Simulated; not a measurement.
## Optical spectrum of WS2, level by level

How far do the settings move the optical read-outs of WS2?

Main program and level: unnamed code; DFT, PBE, plane-wave PAW, default files, scalar-relativistic, independent-particle optical response without local fields.

## Step 1: The structure

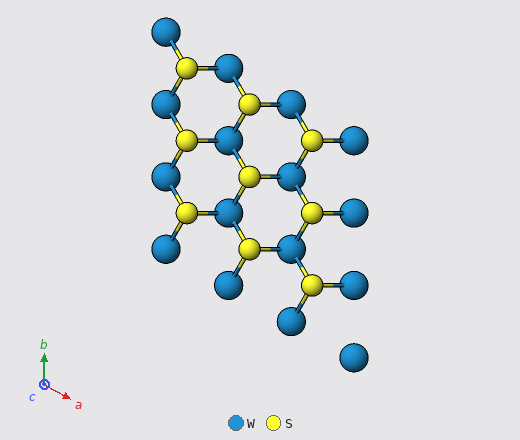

The starting structure, seen from above (tungsten blue, sulfur yellow). 3×3×1 cells are drawn. Bonds to atoms that aren't drawn are left out. Some periodic images of atoms are drawn too.

The cell holds 3 atoms: 1 W and 2 S. Cell: a = 3.180 Å, b = 3.180 Å, c = 30.050 Å, α = 90.0°, β = 90.0°, γ = 120.0°. It derives from WS2. One layer cut from layered WS2. Vacuum lies along c. The height across the vacuum is the one that the program set for its solve, not the one typed.

As a file:

```cif
data_structure
_symmetry_space_group_name_H-M 'P 1'
_symmetry_Int_Tables_number 1
_cell_length_a 3.1800
_cell_length_b 3.1800
_cell_length_c 30.0500
_cell_angle_alpha 90.000
_cell_angle_beta 90.000
_cell_angle_gamma 120.000
_cell_volume 263.17
loop_
_atom_site_label
_atom_site_type_symbol
_atom_site_fract_x
_atom_site_fract_y
_atom_site_fract_z
_atom_site_occupancy
W1 W 0.00000 0.00000 0.31822 1
S2 S 0.33333 0.66667 0.26622 1
S3 S 0.33333 0.66667 0.37022 1
```

## Step 2: Relaxation

The structure was built or cut out here, so it is relaxed before any spectrum is computed.

This step: DFT, PBE, plane-wave PAW, default files, scalar-relativistic, relaxation.

File input.yaml:

```yaml
crystal:
  lattice:
    - [3.18, 0.0, 0.0]
    - [-1.59, 2.75396078, 0.0]
    - [0.0, 0.0, 19.125]
  atoms:
    - { symbol: W, position: [0.0, 0.0, 0.5] }
    - { symbol: S, position: [0.33333333, 0.66666667, 0.41830065] }
    - { symbol: S, position: [0.33333333, 0.66666667, 0.58169935] }
  periodic: [true, true, false]
kpoints:
  mp_grid: { grid: [10, 10, 1] }
scf:
  occupations: { method: fermi_dirac, width: 0.05 }
hamiltonian:
  xc: pbe
  pseudopotentials: { kind: paw }
output:
  forces: true
  stress: true
relax:
  f_tol: 0.02
  max_steps: 50
  cell: {}
```

Run with:

```console
$ dft run input.yaml --threads 4 --pin off --max-ram 8192MiB --backend cpu --events-out ev --progress --plain --runs-dir out
```

Numbers of over 12 decimals in the logs are rounded to 6 here.

What it wrote:

```text
[...]
F+E_penalty+E_count = -12191.43706019 eV   max|allowed force component| = 3.194e-5 eV/Å   (the final SCF, on the basis selected at the relaxed cell)
  cell:  # Å, volume = 264.3896 Å³
    - [3.187386, 0.0, 0.0]
    - [-1.593693, 2.760357, 0.0]
    - [0.0, 0.0, 30.050000275]
  atoms:
    - { symbol: W, position: [4.1119371588776426e-18, 5.345518265181901e-17, 0.318220] }
    - { symbol: S, position: [0.333333, 0.666667, 0.265935] }
    - { symbol: S, position: [0.333333, 0.666667, 0.370504] }
[key lines of the parts left out:]
SCF converged after 6 iterations
Free energy (F): -12191.437060 eV
Fermi energy:    -4.763579 eV
P = ½ c Tr σ = 0.0020 N/m
```

Elapsed: 6.5 s, on 4 threads of Arm Neoverse V2, shared host; peak memory 0.49 GiB.

With the open boundary the program solves in a cell lengthened to 30.1 Å along the normal; volumes below are of that cell.

The steps of the relaxation:

| step | energy less that of the first step (eV) | largest force component (eV/Å) | volume (Å³) |
| --- | --- | --- | --- |
| 1 | 0.0000 | 0.2233 | 263.17 |
| 2 | -0.0024 | 0.1015 | 264.03 |
| 3 | -0.0030 | 0.0029 | 264.62 |
| 4 | -0.0030 | 0.0000 | 264.39 |
| 5* | -0.0030 | 0.0000 | 264.39 |

Relaxation steps marked * repeat the geometry before them on a plane-wave basis chosen anew for their cell, so energy and pressure can jump there.

Forces are held to the 12 operations that the run works with; a distortion that breaks them can't arise in this run.

| cell as run | before | after | change |
| --- | --- | --- | --- |
| a (Å) | 3.180 | 3.187 | +0.2 % |
| b (Å) | 3.180 | 3.187 | +0.2 % |

The relaxed structure:

```cif
data_structure
_symmetry_space_group_name_H-M 'P 1'
_symmetry_Int_Tables_number 1
_cell_length_a 3.1874
_cell_length_b 3.1874
_cell_length_c 30.0500
_cell_angle_alpha 90.000
_cell_angle_beta 90.000
_cell_angle_gamma 120.000
_cell_volume 264.39
loop_
_atom_site_label
_atom_site_type_symbol
_atom_site_fract_x
_atom_site_fract_y
_atom_site_fract_z
_atom_site_occupancy
W1 W 0.00000 0.00000 0.31822 1
S2 S 0.33333 0.66667 0.26593 1
S3 S 0.33333 0.66667 0.37050 1
```

The relaxation ends with a largest force component of 3.2e-5 eV/Å.

## Step 3: Spectrum

With the density converged, the vertical transitions are summed over the zone.

This step: DFT, PBE, plane-wave PAW, default files, scalar-relativistic, independent-particle optical response without local fields.

File input.yaml:

```yaml
crystal:
  lattice:
    - [3.1873855034, 0.0, 0.0]
    - [-1.5936927517, 2.7603568176, 0.0]
    - [0.0, 0.0, 18.14]
  atoms:
    - { symbol: W, position: [0.0, 0.0, 0.5] }
    - { symbol: S, position: [0.3333333333, 0.6666666667, 0.4133872889] }
    - { symbol: S, position: [0.3333333333, 0.6666666667, 0.5866127111] }
kpoints:
  mp_grid: { grid: [10, 10, 1] }
scf:
  occupations: { method: fixed }
hamiltonian:
  xc: pbe
  pseudopotentials: { kind: paw }
output:
  optics:
    e_range: [0, 20]
    de: 0.05
    sigma: 0.1
    nscf_kmesh: { grid: [18, 18, 1] }
    bands: { spectra_wanted_up_to: 20 }
```

What it wrote:

```text
[...]
Crystal: 3 atoms, lattice volume = 159.602 Å³
Basis set: ecut = 420 eV, 3145 PW (Γ)
Bands: 17, of which v1, the nominal top of the filled ones, is band 13 counted from 1 (12 counted from 0)
[...]
k-points: 14 of 100 (time reversal used)
[...]
SCF 1 converged in 9 iterations: F = -12191.437262 eV  dr2 = 6.83e-12
[...]
SCF converged after 9 iterations
Free energy (F): -12191.437262 eV
[...]
Fermi energy:    -0.147917 eV
[...]
(head of the table of spectra)
# eps_inf(xx yy zz) = 5.566197 5.566197 3.376139
# eps_inf_bands = all
# eps_inf_summed_bands(xx yy zz) = 5.554359 5.554359 3.365537
# eps_inf_completed(xx yy zz) = 5.566197 5.566197 3.376139
# k_sum = mesh_cells
# eps2_relative_error = 0.0008
# eps_inf_relative_error = 0.0038
# f_sum_n_eff(xx yy zz) = 21.856896 21.856896 22.050739 of n_electrons = 26.000000
# f_sum_n_eff_momentum_only(xx yy zz) = 22.700748 22.700748 22.825038
# n_bands = 67
# n_bands_set_by = photon_energy
# valid_up_to_ev = 26.834154
# evaluated_top_ev = 103.900000
# all_electron_strengths = true
# band_completion = completed
# lanczos_steps = 7
# wanted_up_to_ev = 20.000000
# change_inside_cells = 0.0010 (estimated)
```

Run time: 28 s. Hardware: 4 threads; peak memory 1 GiB; 1.8 min of CPU time.

Read-outs, printed or worked out from the files:

- static polarisability along x: 6.591 Å
- onset (0.5 % absorbance, or the direct gap if higher): 1.810 eV
- strongest absorbance peak: 3.046 eV
- peak absorbance: 25.13 %
- least direct gap on the mesh: 1.810 eV
- bands summed: 67
- spectra valid up to: 26.83 eV
- program's estimate of the k-sum error in Im epsilon: 0.08 %
- electrons in the f-sum: 21.86

The absorbance of the free sheet, E ∥ x or y has structure finer than the step of the table below, so its rows give means over 1 eV, whole bins alone (the curve runs from 0 to 20 eV). Peaks (eV: height): 3.0: 25.1, 4.2: 19.2, 5.7: 17.9, 6.6: 18.7, 7.3: 17.1, 10.2: 14.6, 11.2: 16.6.

The absorbance of the free sheet, E ∥ x or y by photon energy; means over each step:

| photon energy (eV) | absorbance of the free sheet, E ∥ x or y (%) |
| --- | --- |
| 1 | 0 |
| 2 | 2.92 |
| 3 | 16.3 |
| 4 | 14.1 |
| 5 | 16.1 |
| 6 | 15.0 |
| 7 | 15.6 |
| 8 | 9.86 |
| 9 | 9.75 |
| 10 | 12.2 |
| 11 | 13.4 |
| 12 | 11.3 |
| 13 | 10.3 |
| 14 | 8.18 |
| 15 | 6.56 |
| 16 | 5.98 |
| 17 | 3.96 |
| 18 | 3.28 |
| 19 | 2.06 |

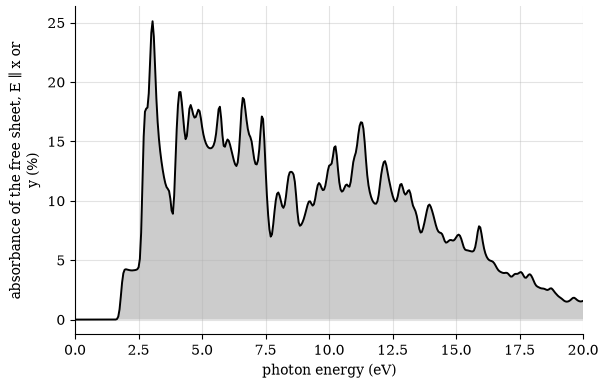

Absorbance of the free sheet, E ∥ x or y against photon energy.

## Step 4: Functional PBEsol

Another local or semilocal functional on the same cell shows how much of the result is the choice of functional.

This step: DFT, PBEsol, plane-wave PAW, default files, scalar-relativistic, independent-particle optical response without local fields.

Edit input.yaml of step 3 so:

```diff
@@ -14,3 +14,3 @@
 hamiltonian:
-  xc: pbe
+  xc: pbesol
   pseudopotentials: { kind: paw }
```

What it wrote:

```text
[...]
Crystal: 3 atoms, lattice volume = 159.602 Å³
Basis set: ecut = 420 eV, 3145 PW (Γ)
Bands: 17, of which v1, the nominal top of the filled ones, is band 13 counted from 1 (12 counted from 0)
[...]
k-points: 14 of 100 (time reversal used)
[...]
SCF 1 converged in 10 iterations: F = -12029.030522 eV  dr2 = 8.24e-13
[...]
SCF converged after 10 iterations
Free energy (F): -12029.030522 eV
[...]
Fermi energy:    -0.210458 eV
[...]
(head of the table of spectra)
# eps_inf(xx yy zz) = 5.617766 5.617766 3.390191
# eps_inf_bands = all
# eps_inf_summed_bands(xx yy zz) = 5.605965 5.605965 3.379598
# eps_inf_completed(xx yy zz) = 5.617766 5.617766 3.390191
# k_sum = mesh_cells
# eps2_relative_error = 0.0008
# eps_inf_relative_error = 0.0038
# f_sum_n_eff(xx yy zz) = 21.871032 21.871032 22.061560 of n_electrons = 26.000000
# f_sum_n_eff_momentum_only(xx yy zz) = 22.721886 22.721886 22.846257
# n_bands = 67
# n_bands_set_by = photon_energy
# valid_up_to_ev = 26.898065
# evaluated_top_ev = 103.850000
# all_electron_strengths = true
# band_completion = completed
# lanczos_steps = 7
# wanted_up_to_ev = 20.000000
# change_inside_cells = 0.0010 (estimated)
```

Wall time 29 s (4 threads); peak memory 1 GiB; 1.8 min of CPU time.

This step gave:

```
static polarisability along x                         : 6.666 Å
onset (0.5 % absorbance, or the direct gap if higher) : 1.799 eV
strongest absorbance peak                             : 3.055 eV
peak absorbance                                       : 25.34 %
least direct gap on the mesh                          : 1.799 eV
spectra valid up to                                   : 26.90 eV
electrons in the f-sum                                : 21.87
```

The absorbance of the free sheet has structure finer than the step of the table below, so its rows give means over 1 eV, whole bins alone (the curve runs from 0 to 20 eV). Peaks (eV: height): base run 3.0: 25.1, 4.2: 19.2, 5.7: 17.9, 6.6: 18.7, 7.3: 17.1, 10.2: 14.6, 11.2: 16.6; functional PBEsol 3.0: 25.3, 4.1: 19.2, 5.7: 17.8, 6.6: 18.8, 7.3: 17.6, 10.2: 15.1, 11.2: 17.5.

The runs together. Table of absorbance of the free sheet by photon energy; means over each step:

| photon energy (eV) | base run (%) | functional PBEsol (%) |
| --- | --- | --- |
| 1 | 0 | 0 |
| 2 | 2.92 | 2.94 |
| 3 | 16.3 | 16.3 |
| 4 | 14.1 | 14.7 |
| 5 | 16.1 | 16.2 |
| 6 | 15.0 | 15.1 |
| 7 | 15.6 | 15.7 |
| 8 | 9.86 | 9.83 |
| 9 | 9.75 | 10.1 |
| 10 | 12.2 | 12.2 |
| 11 | 13.4 | 13.5 |
| 12 | 11.3 | 10.9 |
| 13 | 10.3 | 10.1 |
| 14 | 8.18 | 7.95 |
| 15 | 6.56 | 6.40 |
| 16 | 5.98 | 5.90 |
| 17 | 3.96 | 3.85 |
| 18 | 3.28 | 3.22 |
| 19 | 2.06 | 2.02 |

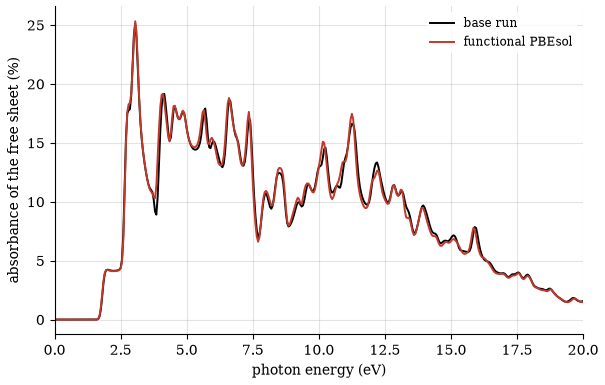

Absorbance of the free sheet against photon energy.

The static polarisability goes from 6.59 to 6.67 Å, the least direct gap goes from 1.81 to 1.80 eV, the onset goes from 1.81 to 1.80 eV and the strongest peak goes from 3.05 to 3.06 eV, at about the same cost.

## Step 5: Sum at the mesh points, 17×17×1

Without k·p interpolation the sum runs over the mesh points alone, as most programs do it; it is cheaper and noisier.

This step: DFT, PBE, plane-wave PAW, default files, scalar-relativistic, independent-particle optical response without local fields.

Edit input.yaml of step 4 so:

```diff
@@ -14,3 +14,3 @@
 hamiltonian:
-  xc: pbesol
+  xc: pbe
   pseudopotentials: { kind: paw }
@@ -21,3 +21,4 @@
     sigma: 0.1
-    nscf_kmesh: { grid: [18, 18, 1] }
+    nscf_kmesh: { grid: [17, 17, 1] }
+    kdotp_interpolation: "off"
     bands: { spectra_wanted_up_to: 20 }
```

What it wrote:

```text
[...]
Crystal: 3 atoms, lattice volume = 159.602 Å³
Basis set: ecut = 420 eV, 3145 PW (Γ)
Bands: 17, of which v1, the nominal top of the filled ones, is band 13 counted from 1 (12 counted from 0)
[...]
k-points: 14 of 100 (time reversal used)
[...]
SCF 1 converged in 9 iterations: F = -12191.437262 eV  dr2 = 6.83e-12
[...]
SCF converged after 9 iterations
Free energy (F): -12191.437262 eV
[...]
Fermi energy:    -0.147917 eV
[...]
(head of the table of spectra)
# eps_inf(xx yy zz) = 5.566434 5.566434 3.376132
# eps_inf_bands = all
# eps_inf_summed_bands(xx yy zz) = 5.554629 5.554629 3.365517
# eps_inf_completed(xx yy zz) = 5.566434 5.566434 3.376132
# k_sum = mesh_points (output.optics.kdotp_interpolation: off)
# eps_inf_relative_error = 0.0025
# f_sum_n_eff(xx yy zz) = 21.860490 21.860490 22.050522 of n_electrons = 26.000000
# f_sum_n_eff_momentum_only(xx yy zz) = 22.704153 22.704153 22.823449
# n_bands = 67
# n_bands_set_by = photon_energy
# valid_up_to_ev = 26.915063
# evaluated_top_ev = 103.650000
# all_electron_strengths = true
# band_completion = completed
# lanczos_steps = 7
# wanted_up_to_ev = 20.000000
```

Elapsed: 15 s, on 4 threads; peak memory 0.6 GiB.

Read-outs, printed or worked out from the files:

```
static polarisability along x : 6.592 Å
least direct gap on the mesh  : 1.930 eV
spectra valid up to           : 26.92 eV
electrons in the f-sum        : 21.86
```

The sum runs over mesh points 0.13 Å⁻¹ apart with no interpolation, so peaks are partly noise of the mesh and static values carry its error.

The absorbance of the free sheet has structure finer than the step of the table below, so its rows give means over 1 eV, whole bins alone (the curve runs from 0 to 20 eV). Peaks (eV: height): base run 3.0: 25.1, 4.2: 19.2, 5.7: 17.9, 6.6: 18.7, 7.3: 17.1, 10.2: 14.6, 11.2: 16.6; sum at the mesh points, 17×17×1 3.0: 25.3, 4.2: 20.8, 4.7: 21.0, 5.7: 19.0, 6.1: 17.7, 6.6: 18.7, 11.2: 18.0.

The runs together. Table of absorbance of the free sheet by photon energy; means over each step:

| photon energy (eV) | base run (%) | sum at the mesh points, 17×17×1 (%) |
| --- | --- | --- |
| 1 | 0 | 0 |
| 2 | 2.92 | 3.18 |
| 3 | 16.3 | 15.9 |
| 4 | 14.1 | 14.0 |
| 5 | 16.1 | 16.2 |
| 6 | 15.0 | 14.9 |
| 7 | 15.6 | 15.6 |
| 8 | 9.86 | 9.70 |
| 9 | 9.75 | 9.88 |
| 10 | 12.2 | 12.2 |
| 11 | 13.4 | 13.4 |
| 12 | 11.3 | 11.2 |
| 13 | 10.3 | 10.2 |
| 14 | 8.18 | 8.19 |
| 15 | 6.56 | 6.67 |
| 16 | 5.98 | 5.97 |
| 17 | 3.96 | 3.95 |
| 18 | 3.28 | 3.35 |
| 19 | 2.06 | 1.99 |

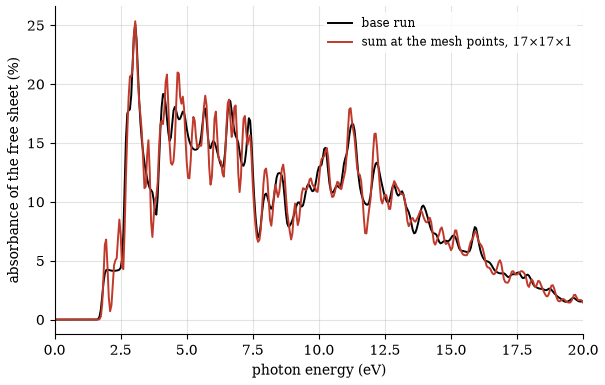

Absorbance of the free sheet against photon energy.

The static polarisability stays at 6.59 Å and the least direct gap goes from 1.81 to 1.93 eV, in 52 % of the base run's time.

## Step 6: Runs side by side

Times are for 4 threads of Arm Neoverse V2, shared host. Results by setting:

| no. | run | least direct gap on the mesh (eV) | static polarisability along x (Å) | time | memory (GiB) |
| --- | --- | --- | --- | --- | --- |
| 1 | spectrum | 1.810 | 6.591 | 28 s | 1.0 |
| 2 | functional PBEsol | 1.799 | 6.666 | 29 s | 1.0 |
| 3 | sum at the mesh points, 17×17×1 (k not converged) | 1.930 | 6.592 | 15 s | 0.60 |

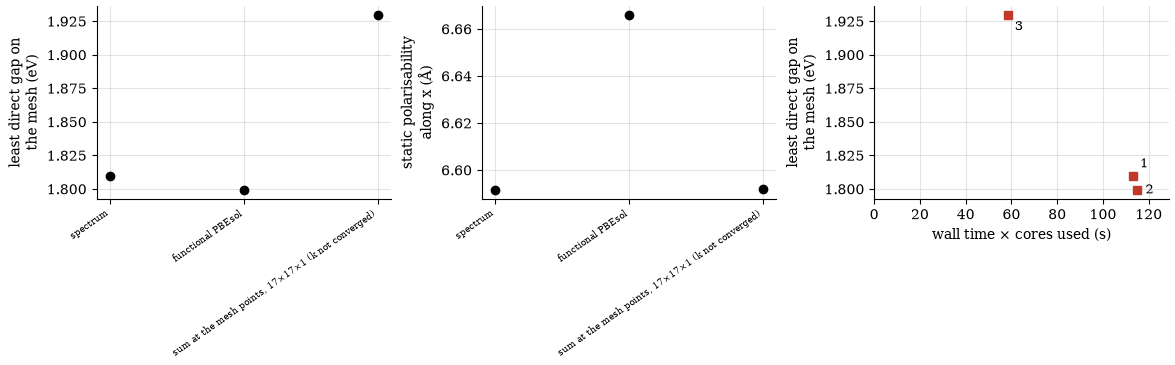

The series as plots; the last panel sets the first result against cost, with the runs numbered as in the table.

## Step 7: Summary of results

| Property | Result |
| --- | --- |
| static polarisability along x | 6.59 Å |
| onset (0.5 % absorbance, or the direct gap if higher) | 1.81 eV |
| strongest absorbance peak | 3.05 eV |
| peak absorbance | 25.1 % |

The static polarisability moves most in “functional PBEsol” (+1 %). It changes by under 1 % in “sum at the mesh points, 17×17×1”. Lines 0.1 eV wide carry a tail of absorption under the direct gap, past the threshold already at 1.72 eV. Across the runs of step 6 the least direct gap on the mesh runs from 1.80 eV (functional PBEsol) to 1.93 eV (sum at the mesh points, 17×17×1 (k not converged)), while the wall time spans a factor of 2.0. Excitons and phonon-assisted transitions are missing, and so are local fields; PBE gaps are as a rule too small, which pulls the onset down and the polarisability up. In the base run ε includes the program's bounded estimate of what the bands above those summed add. Spin-orbit coupling is left out although heavy atoms are present. In the base run the cell is 18.1 Å high, and the in-plane polarisability is (ε − 1) times that height over 4π; a run in another cell uses its own height.

[Logs are printed without paths, hosts, clocks, repeated set-up lines and the standing remarks that a program may print on its own settings, such as how far it seeks lower states.]

[Hosts, paths, dates, database ids (printed as entryN), source tags and the programs' standing remarks are cut or masked in the printed files.]
